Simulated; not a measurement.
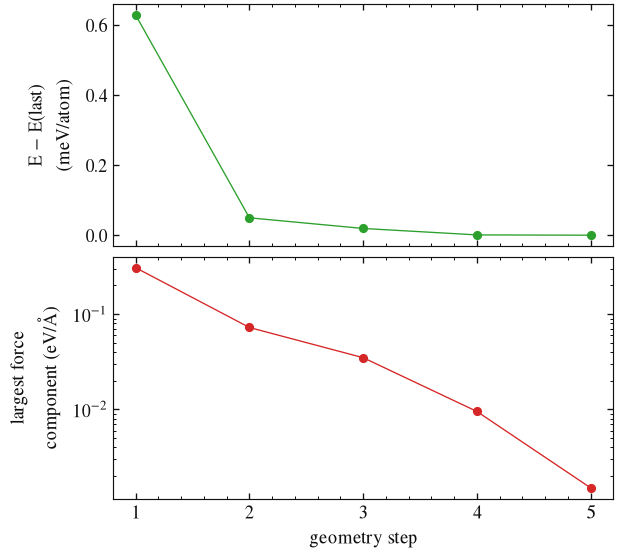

History of a geometry optimisation. The volume is held, while cell shape and atoms may move. A closing SCF on a freshly chosen basis isn't drawn.

```
crystal:
  lattice:
    - [3.6102910826, 0.0, 0.0]
    - [0.0, 3.6102910826, 0.0]
    - [0.0, 0.0, 6.1523431362]
  atoms:
    - { symbol: Nb, position: [0.5, 0.0, 0.1841252355] }
    - { symbol: Nb, position: [0.0, 0.5, 0.8158747645] }
    - { symbol: S, position: [0.5, 0.0, 0.6164385782] }
    - { symbol: S, position: [0.0, 0.5, 0.3835614218] }
    - { symbol: "N", position: [0.5, 0.5, 0.0] }
    - { symbol: "N", position: [0.0, 0.0, 0.0] }
basis:
  ecutwfc: 420
kpoints:
  mp_grid: { grid: [10, 10, 6] }
hamiltonian:
  xc: pbe
scf:
  occupations: { method: gaussian, width: 0.1 }
output:
  forces: true
  eigenvalues: true
  stress: true
relax:
  adjacent_minimum: "off"
  f_tol: 0.005
  max_steps: 30
  cell: { stress_tol: 0.1, fix: [volume] }
  max_displacement: 0.5
```

Command:
```bash
dft run input.yaml --threads 1 --pin off --max-ram 2560MiB --backend cpu --events-out ev --progress --plain --runs-dir out
```

How did the optimisation end?

The optimisation met its thresholds at geometry 5, counting the start as the first. The energy fell by about 0.63 meV/atom from the first step to the last. The largest force component goes from about 0.31 eV/Å at the start to 1.5 × 10⁻³ eV/Å at the end.

The calculation behind this (6 atoms in its input) took 65 s on one thread of Arm Neoverse V2. The host was shared with other jobs. The program was a development build.
